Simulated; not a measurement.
# Zone-centre vibrations of AlP

AlP in the cubic space group F4̄3m, a = 5.434 Å. Zone-centre modes computed with LDA by density-functional perturbation theory on 4 × 4 × 4 wavevectors (a plane-wave cutoff of 420 eV and 8 × 8 × 8 k-points), at the computed lattice constants. Each line is drawn with a width of 8 cm⁻¹, chosen for the plot; the lines are those of transverse modes, and the longitudinal ones of polar modes lie higher.

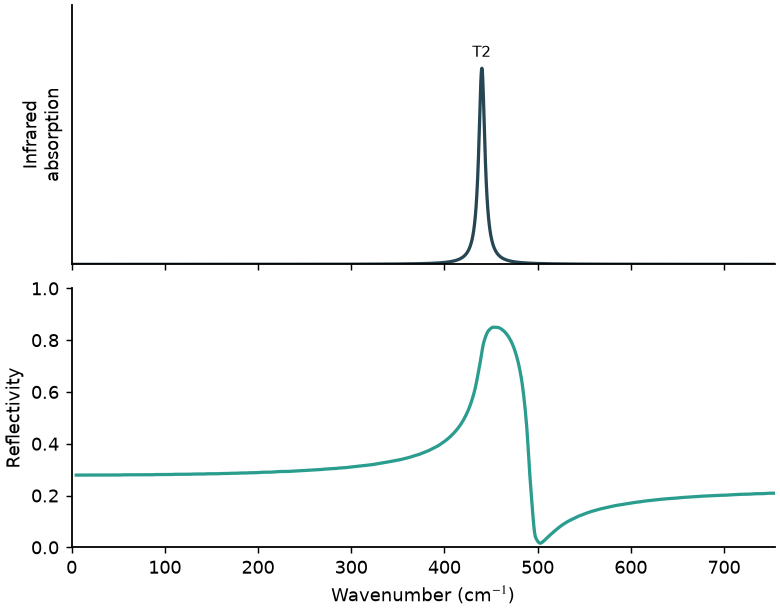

With two atoms in the primitive cell there are 3 optical modes. The two transverse ones lie at 440.2 cm⁻¹; the longitudinal one is lifted by its electric field. The vibrations raise the dielectric constant from 8.33 (electrons alone) to 10.49. By the Lyddane–Sachs–Teller relation the longitudinal partner of the single infrared mode then lies at 494 cm⁻¹. More than 80 % of the light is reflected from about 445 to 470 cm⁻¹: the reststrahlen band. The reflectivity treats each mode as an oscillator whose damping is assumed to be 2 % of its frequency.

Run time: 28 s on 4 threads of Arm Neoverse V2, shared host (DFPT phonons, LDA, AlP, 2 atoms, k-mesh 8×8×8, cutoff 420 eV, q-mesh 4×4×4).
